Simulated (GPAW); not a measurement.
# KF: near-edge structure at the F K edge

KF, cubic, space group Pm3̄m (No. 221); a = 3.259 Å. The absorbing F atom has eight K at 2.82 Å and six F at 3.26 Å as nearest neighbours. The F K edge was computed with LDA in GPAW, from dipole transitions into the empty bands. One of the 16 atoms of the repeated cell carries a full core hole. Each line is drawn as a Gaussian of 0.9 eV full width that widens to 3.5 eV at 25 eV.

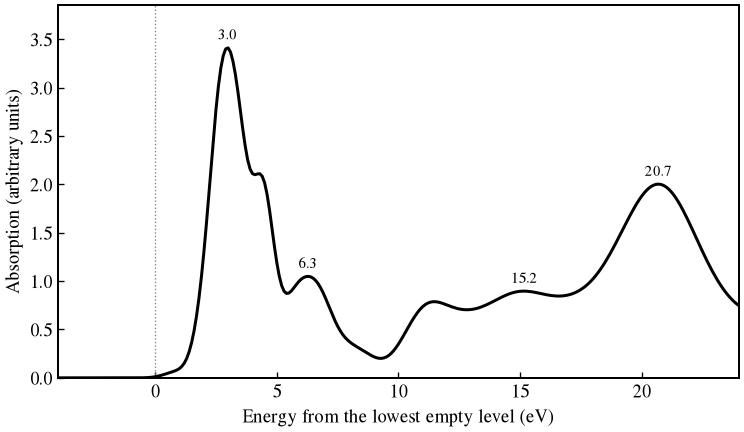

The curve peaks 3.0 eV above the lowest empty level; further maxima stand at 6.3 eV, 11.5 eV, 15.2 eV and 20.7 eV (31 %, 23 %, 26 % and 59 % of its height). Only 6.5 Å part a hole from its images, so a larger cell could change the shape somewhat. This is not the usual form of KF, which has the space group Fm3̄m.

Run times and hardware (GPAW, LDA, KF, cutoff 500 eV), all on 4 MPI ranks of Intel Xeon 6975P-C (Granite Rapids), shared host:

| run | atoms | k-mesh | spectrum's k-mesh | empty bands | core hole | wall time |
| --- | --- | --- | --- | --- | --- | --- |
| SCF | 2 | 8×8×8 | – | – | – | 4.2 s |
| core-level spectrum | 16 | 3×3×3 | 4×4×4 | 167 | FCH | 2.1 min |
